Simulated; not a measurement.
Run report: HfTaCN, geometry relaxation (part 1 of 3)

HfTaCN (interface cell, 16 atoms in the cell), computed with DFT r2SCAN, scalar-relativistic, plane waves, PAW, no spin polarisation.

The structure derives from an entry of the Crystallography Open Database. It belongs to a series of runs on one base structure; here: coherent stack.

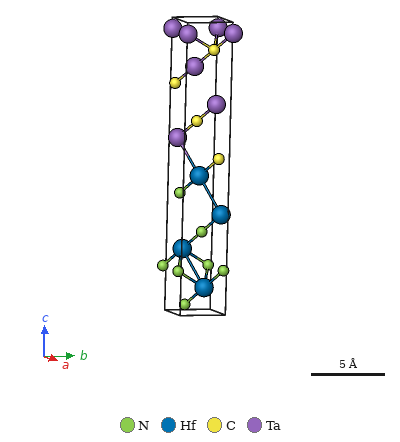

The input geometry (ball-and-stick view of the reduced cell, seen slightly off an axis). An atom can appear more than once, as a periodic image.

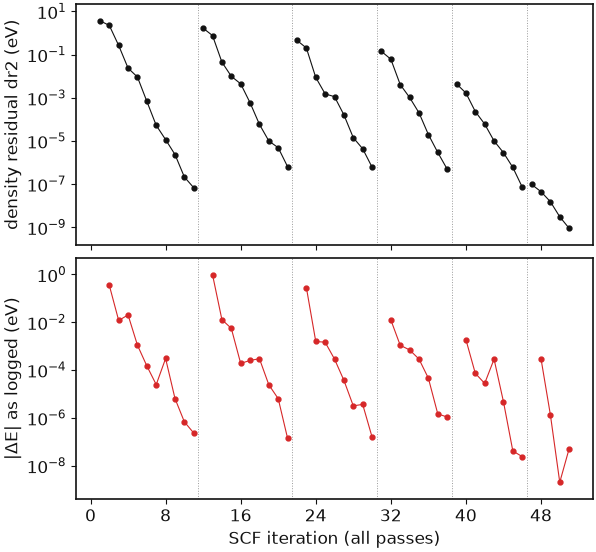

Convergence of the self-consistent field: density residual dr2 and size of the energy change against the SCF iteration. The dotted lines part the SCF passes of the relaxation: geometry steps, rejected trials and re-solves on a re-selected basis. The 6 passes take 5 to 11 iterations each, 51 in all.

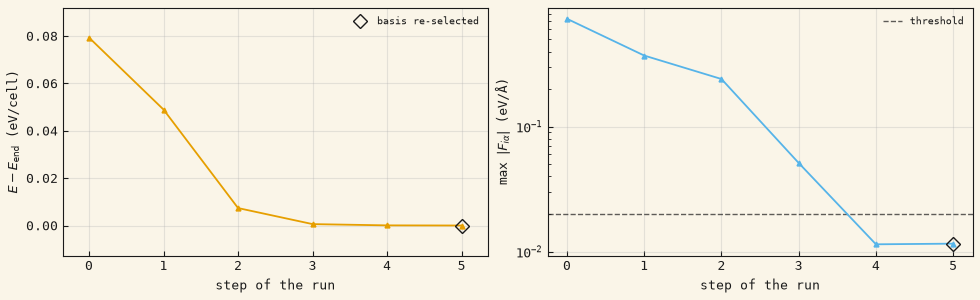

Progress of the relaxation, step by step (the first geometry is step 0 here and step 1 in the log).

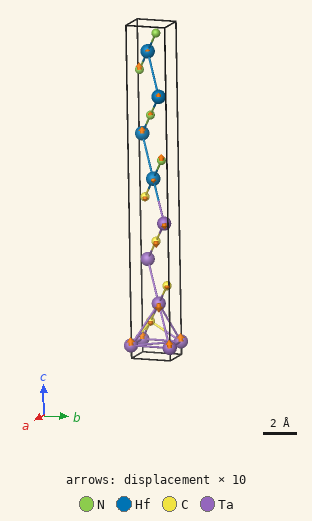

The starting structure with the displacements as orange arrows, magnified 10 times (ball-and-stick view of the reduced cell, seen slightly off an axis). After 4 geometry steps the energy has fallen by 79.3 meV per cell of the calculation. The largest force component goes from 0.73 to 0.012 eV/Å. Pressure: −2.44 GPa at the start and −2.34 GPa at the end. Ta14 moves most relative to the cell: 0.057 Å. By element the largest moves are Ta 0.057 Å, N 0.044 Å, Hf 0.042 Å, C 0.041 Å. The drawn cell changes as follows: a = b stay at 3.200 Å, c 20.735 → 20.754 Å (+0.1 %); the volume changes by +0.1 %. Among the contacts that change: Ta14–Ta16 3.150 → 3.063 Å, Hf6–Hf8 3.200 → 3.259 Å, Ta12–Ta14 3.148 → 3.197 Å, C15–Ta16 2.246 → 2.200 Å. Among the angles that change: Ta16–C15–Ta16 90.9° → 93.3°, Hf8–N7–Hf8 90.0° → 88.0°. A last SCF at the same geometry on a re-selected plane-wave basis shifts the energy by −0.1 meV per cell of the calculation. (Atoms are counted from 1 in the order of the input.)

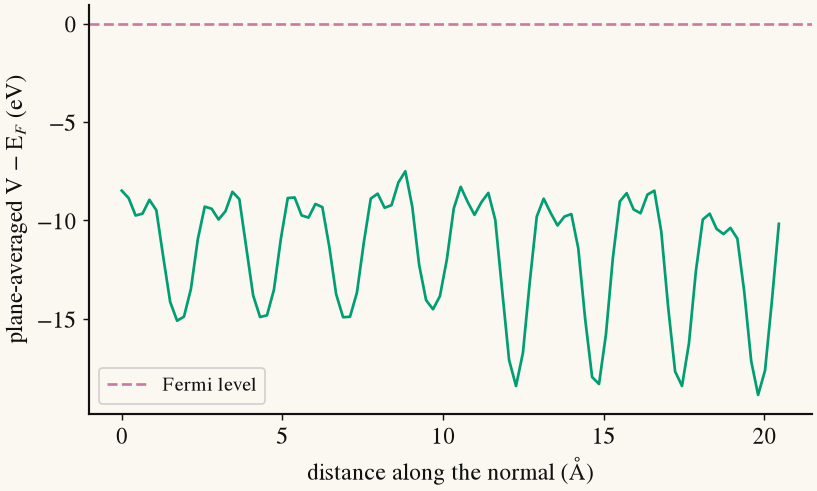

Plane average of the electrostatic potential energy of an electron across the cell, from the Fermi level.

These pictures come from the run below.

## Input
```yaml
crystal:
  lattice:
    - [3.1999394429, 0.0, 0.0]
    - [-1.5999697215, 2.7712288482, 0.0]
    - [12.7927331205, 7.3858879108, 20.6525751814]
  atoms:
    - { symbol: "N", position: [0.2042838978, 0.6021419489, 0.0242100559] }
    - { symbol: Hf, position: [0.2004446586, 0.1002223293, 0.0874646281] }
    - { symbol: "N", position: [0.1966054195, 0.5983027097, 0.1507192002] }
    - { symbol: Hf, position: [0.1927661803, 0.0963830902, 0.2139737724] }
    - { symbol: "N", position: [0.1889269412, 0.5944634706, 0.2772283446] }
    - { symbol: Hf, position: [0.185087702, 0.092543851, 0.3404829167] }
    - { symbol: "N", position: [0.1812484628, 0.5906242314, 0.4037374889] }
    - { symbol: Hf, position: [0.1774092237, 0.0887046118, 0.4669920611] }
    - { symbol: C, position: [0.1774092237, 0.5887046118, 0.5294920611] }
    - { symbol: Ta, position: [0.1812484628, 0.0906242314, 0.5912374889] }
    - { symbol: C, position: [0.185087702, 0.592543851, 0.6529829167] }
    - { symbol: Ta, position: [0.1889269412, 0.0944634706, 0.7147283446] }
    - { symbol: C, position: [0.1927661803, 0.5963830902, 0.7764737724] }
    - { symbol: Ta, position: [0.1966054195, 0.0983027097, 0.8382192002] }
    - { symbol: C, position: [0.2004446586, 0.6002223293, 0.8999646281] }
    - { symbol: Ta, position: [0.2042838978, 0.1021419489, 0.9617100559] }
basis:
  ecutwfc: 500
kpoints:
  mp_grid: { grid: [12, 12, 2] }
hamiltonian:
  xc: r2scan
scf:
  occupations: { method: gaussian, width: 0.1 }
output:
  forces: true
  stress: true
  eigenvalues: true
  populations: true
relax:
  adjacent_minimum: "off"
  f_tol: 0.02
  max_steps: 70
  cell: { fix: [a, b, gamma], stress_tol: 0.15 }
```

Run as:
```bash
dft run input.yaml --threads 2 --pin off --max-ram 5120MiB --backend cpu --events-out ev --progress --plain --runs-dir out
```

## Log
```
Engine: dft, x86_64-unknown-linux-gnu
Pseudopotentials: kind: paw
Pseudopotential: N, paw, valence charge 5, recommended cutoff 500 eV (meta_gga), N.paw
Pseudopotential: Hf, paw, valence charge 26, recommended cutoff 500 eV (meta_gga), Hf.paw
Pseudopotential: C, paw, valence charge 4, recommended cutoff 500 eV (meta_gga), C.paw
Pseudopotential: Ta, paw, valence charge 13, recommended cutoff 500 eV (meta_gga), Ta.paw
Functional definition: r2SCAN
  parameter k0 = 0.174
  parameter k1 = 0.065
  parameter a1 = 4.9479
  exchange = r2scan_x(k0 = k0, k1 = k1, a1 = a1)
  correlation = r2scan_c
Crystal: 16 atoms, lattice volume = 183.142 Å³
Basis set: ecut = 500 eV, 4629 PW (Γ), exchange–correlation on 96×96×768 points (64 copies of the dense FFT grid, shifted against one another)
Bands: 116, of which v1, the nominal top of the filled ones, is band 96 counted from 1 (95 counted from 0)
Symmetry: 2 space group operations
Space group: Cm (ITA 8), of the structure as read, at distance tolerance 5.7e-5 Å
k-points: 86 of 288 (time reversal used)
Non-local potential: N, projectors of the file, l = 0: 2, l = 1: 2, l = 2: 1
Non-local potential: Hf, projectors of the file, l = 0: 3, l = 1: 2, l = 2: 2, l = 3: 3
Non-local potential: C, projectors of the file, l = 0: 2, l = 1: 2, l = 2: 1
Non-local potential: Ta, projectors of the file, l = 0: 3, l = 1: 2, l = 2: 2, l = 3: 1
PAW form: soft (Blöchl's): semilocal exchange-correlation on the pseudo side does not see the compensation charge
PAW frozen core: N, regenerated for the run's functional (the file was generated under x = pbe(κ = 0.804, μ = 0.2195149727645171), c = pbe(β = 0.06672455060314922))
PAW frozen core: Hf, regenerated for the run's functional (the file was generated under x = pbe(κ = 0.804, μ = 0.2195149727645171), c = pbe(β = 0.06672455060314922))
PAW frozen core: C, regenerated for the run's functional (the file was generated under x = pbe(κ = 0.804, μ = 0.2195149727645171), c = pbe(β = 0.06672455060314922))
PAW frozen core: Ta, regenerated for the run's functional (the file was generated under x = pbe(κ = 0.804, μ = 0.2195149727645171), c = pbe(β = 0.06672455060314922))
PAW one-centre angular grid: N, 302 points (default); XC on 160 Gauss nodes
PAW one-centre angular grid: Hf, 974 points (default); XC on 160 Gauss nodes
PAW one-centre angular grid: C, 302 points (default); XC on 239 of its mesh's 2573 points in the sphere
PAW one-centre angular grid: Ta, 590 points (default); XC on 160 Gauss nodes
Initial density: superposition of atomic densities (neutral atoms: chi_scale 0, normalization atom), corrected by the library's trained network
Initial wavefunctions: pseudopotential atomic-orbital guess
Functional: x = r2scan, c = r2scan; τ floored in thin density (d = 2e-4 eV/Å³)
SCF iter   1: F=—  HF=-105275.318887 eV  |F-HF|=—  |Δ(HF+E_count)|=         —  Δρ=1.07e-2  dr2=3.68e0  dr2_τ=1.16e0  ethr=1.77e-3  ⟨swp⟩=5.3  Hψ=38319  notcnv=0  defer=110
preconditioner: auto → Kerker (q_TF=auto, 2.750 Å⁻¹)  [metal: Δε(μ)=0.007 eV  Ē_g=16.056 eV  σ=0.100 eV  W_gap=0.04  n_scr=78 (ndim 8)  ℏωp=33.8 eV  f_vac=0.000  D(μ)=4.86/eV (n_scr^D=14)]
SCF iter   2: F=—  HF=-105275.670005 eV  |F-HF|=—  |Δ(HF+E_count)|=   3.51e-1  Δρ=7.65e-3  dr2=2.25e0  dr2_τ=4.93e-3  ethr=1.77e-3  ⟨swp⟩=2.0  Hψ=12067  notcnv=0  defer=992
SCF iter   3: F=—  HF=-105275.658235 eV  |F-HF|=—  |Δ(HF+E_count)|=   1.18e-2  Δρ=4.09e-3  dr2=2.64e-1  dr2_τ=1.08e-2  ethr=1.17e-3  ⟨swp⟩=2.0  Hψ=9268  notcnv=0  defer=1058
SCF iter   4: F=—  HF=-105275.638126 eV  |F-HF|=—  |Δ(HF+E_count)|=   2.01e-2  Δρ=1.85e-3  dr2=2.36e-2  dr2_τ=4.32e-4  ethr=1.37e-4  ⟨swp⟩=2.0  Hψ=12410  notcnv=0  defer=1066
SCF iter   5: F=—  HF=-105275.637039 eV  |F-HF|=—  |Δ(HF+E_count)|=   1.09e-3  Δρ=6.26e-4  dr2=9.11e-3  dr2_τ=1.66e-4  ethr=1.23e-5  ⟨swp⟩=2.1  Hψ=10918  notcnv=0  defer=1066
SCF iter   6: F=—  HF=-105275.636891 eV  |F-HF|=—  |Δ(HF+E_count)|=   1.48e-4  Δρ=3.18e-4  dr2=6.83e-4  dr2_τ=3.39e-5  ethr=4.74e-6  ⟨swp⟩=1.2  Hψ=9713  notcnv=0  defer=1066
SCF iter   7: F=—  HF=-105275.636867 eV  |F-HF|=—  |Δ(HF+E_count)|=   2.44e-5  Δρ=1.67e-4  dr2=5.26e-5  dr2_τ=4.35e-6  ethr=3.56e-7  ⟨swp⟩=2.0  Hψ=15760  notcnv=0  defer=1066
SCF iter   8: F=—  HF=-105275.637169 eV  |F-HF|=—  |Δ(HF+E_count)|=   3.02e-4  Δρ=7.88e-5  dr2=1.15e-5  dr2_τ=9.78e-7  ethr=2.74e-8  ⟨swp⟩=2.0  Hψ=17862  notcnv=0  defer=1066
SCF iter   9: F=—  HF=-105275.637175 eV  |F-HF|=—  |Δ(HF+E_count)|=   6.39e-6  Δρ=2.59e-5  dr2=2.34e-6  dr2_τ=2.29e-7  ethr=5.97e-9  ⟨swp⟩=2.0  Hψ=14838  notcnv=0  defer=1066
SCF iter  10: F=—  HF=-105275.637176 eV  |F-HF|=—  |Δ(HF+E_count)|=   6.73e-7  Δρ=9.97e-6  dr2=2.13e-7  dr2_τ=2.34e-8  ethr=1.22e-9  ⟨swp⟩=2.0  Hψ=16752  notcnv=0  defer=1066
SCF iter  11: F=-105275.637176 eV  HF=-105275.637176 eV  |F-HF|=1.67e-8  |Δ(HF+E_count)|=   2.29e-7  Δρ=4.85e-6  dr2=6.76e-8  dr2_τ=4.43e-9  ethr=5.21e-11  ⟨swp⟩=10.3  Hψ=44232  notcnv=0
SCF 1 converged in 11 iterations: F = -105275.637176 eV  dr2 = 6.76e-8
  greatest PAW one-centre occupation: 0.998 electrons in one spin orbital (limit 2), on the Ta atom at site 9 (counted from 0), in its partial waves of l = 0
relax step   1: F+E_penalty+E_count = -105275.63717618 eV  Δ(F+E_penalty+E_count) = +0.000e0 eV  max|allowed force component| = 7.310e-1 eV/Å  Δτ_max = 0.0000 Å  P = -2.436 GPa  Ω = 183.142 Å³  fix = [a, b, gamma]  reactions: a -4.662, b -2.948 GPa; gamma +0.990 GPa/rad  (11 SCF iters, dr2 threshold 1.00e-7 eV, accepted)
Crystal: 16 atoms, lattice volume = 183.416 Å³
Initial density: handed on by an earlier stage of this run
Initial wavefunctions: those handed on with the density
iter 1 solved again at ethr=8.94e-4 eV; its pass at ethr=3.10e-3 eV (dr2=1.72e0 eV) is discarded
SCF iter   1: F=—  HF=-105274.717014 eV  |F-HF|=—  |Δ(HF+E_count)|=         —  Δρ=1.16e-2  dr2=1.67e0  dr2_τ=3.30e0  ethr=8.94e-4  ⟨swp⟩=2.0  Hψ=42354  notcnv=0  defer=2
preconditioner: auto → Kerker (q_TF=auto, 2.749 Å⁻¹)  [metal: Δε(μ)=0.015 eV  Ē_g=15.963 eV  σ=0.100 eV  W_gap=0.08  n_scr=78 (ndim 8)  ℏωp=33.8 eV  f_vac=0.000  D(μ)=4.45/eV (n_scr^D=12)]
SCF iter   2: F=—  HF=-105275.686054 eV  |F-HF|=—  |Δ(HF+E_count)|=   9.69e-1  Δρ=7.06e-3  dr2=7.60e-1  dr2_τ=3.80e-3  ethr=8.67e-4  ⟨swp⟩=2.1  Hψ=11733  notcnv=0  defer=1
SCF iter   3: F=—  HF=-105275.673218 eV  |F-HF|=—  |Δ(HF+E_count)|=   1.28e-2  Δρ=3.50e-3  dr2=4.47e-2  dr2_τ=4.19e-3  ethr=3.96e-4  ⟨swp⟩=2.4  Hψ=11261  notcnv=0
SCF iter   4: F=—  HF=-105275.667697 eV  |F-HF|=—  |Δ(HF+E_count)|=   5.52e-3  Δρ=1.16e-3  dr2=9.86e-3  dr2_τ=4.43e-4  ethr=2.33e-5  ⟨swp⟩=2.0  Hψ=15674  notcnv=0  defer=1
SCF iter   5: F=—  HF=-105275.667509 eV  |F-HF|=—  |Δ(HF+E_count)|=   1.88e-4  Δρ=6.39e-4  dr2=4.42e-3  dr2_τ=7.13e-5  ethr=5.14e-6  ⟨swp⟩=2.0  Hψ=11528  notcnv=0  defer=1
SCF iter   6: F=—  HF=-105275.667258 eV  |F-HF|=—  |Δ(HF+E_count)|=   2.51e-4  Δρ=4.53e-4  dr2=5.87e-4  dr2_τ=4.25e-5  ethr=2.30e-6  ⟨swp⟩=2.0  Hψ=12188  notcnv=0  defer=1
SCF iter   7: F=—  HF=-105275.667553 eV  |F-HF|=—  |Δ(HF+E_count)|=   2.95e-4  Δρ=1.26e-4  dr2=5.83e-5  dr2_τ=2.44e-6  ethr=3.06e-7  ⟨swp⟩=2.0  Hψ=15535  notcnv=0  defer=1
SCF iter   8: F=—  HF=-105275.667577 eV  |F-HF|=—  |Δ(HF+E_count)|=   2.39e-5  Δρ=6.28e-5  dr2=9.97e-6  dr2_τ=9.88e-7  ethr=3.04e-8  ⟨swp⟩=2.0  Hψ=17447  notcnv=0  defer=1
SCF iter   9: F=—  HF=-105275.667571 eV  |F-HF|=—  |Δ(HF+E_count)|=   6.28e-6  Δρ=3.53e-5  dr2=4.84e-6  dr2_τ=1.92e-7  ethr=5.19e-9  ⟨swp⟩=2.1  Hψ=17463  notcnv=0  defer=1
SCF iter  10: F=-105275.667570 eV  HF=-105275.667571 eV  |F-HF|=4.01e-7  |Δ(HF+E_count)|=   1.37e-7  Δρ=1.09e-5  dr2=6.39e-7  dr2_τ=1.98e-8  ethr=8.33e-10  ⟨swp⟩=7.7  Hψ=46737  notcnv=0
SCF 2 converged in 10 iterations: F = -105275.667570 eV  dr2 = 6.39e-7
relax step   2: F+E_penalty+E_count = -105275.66757039 eV  Δ(F+E_penalty+E_count) = -3.039e-2 eV  max|allowed force component| = 3.713e-1 eV/Å  Δτ_max = 0.0924 Å  P = -2.426 GPa  Ω = 183.416 Å³  energy of the carried Pulay correction = -9.005e-5 eV  fix = [a, b, gamma]  reactions: a -4.187, b -2.806 GPa; gamma +0.797 GPa/rad  (10 SCF iters, dr2 threshold 1.60e-6 eV, accepted)
Crystal: 16 atoms, lattice volume = 183.375 Å³
iter 1 solved again at ethr=2.41e-4 eV; its pass at ethr=3.10e-3 eV (dr2=4.62e-1 eV) is discarded
```

Run time: the r2SCAN cell relaxation behind this (16 atoms in its input) took 18 min on 2 threads of Intel Xeon Platinum 8375C (Ice Lake), with a peak memory of 2.1 GiB. The host was shared with other jobs. The program was a development build.
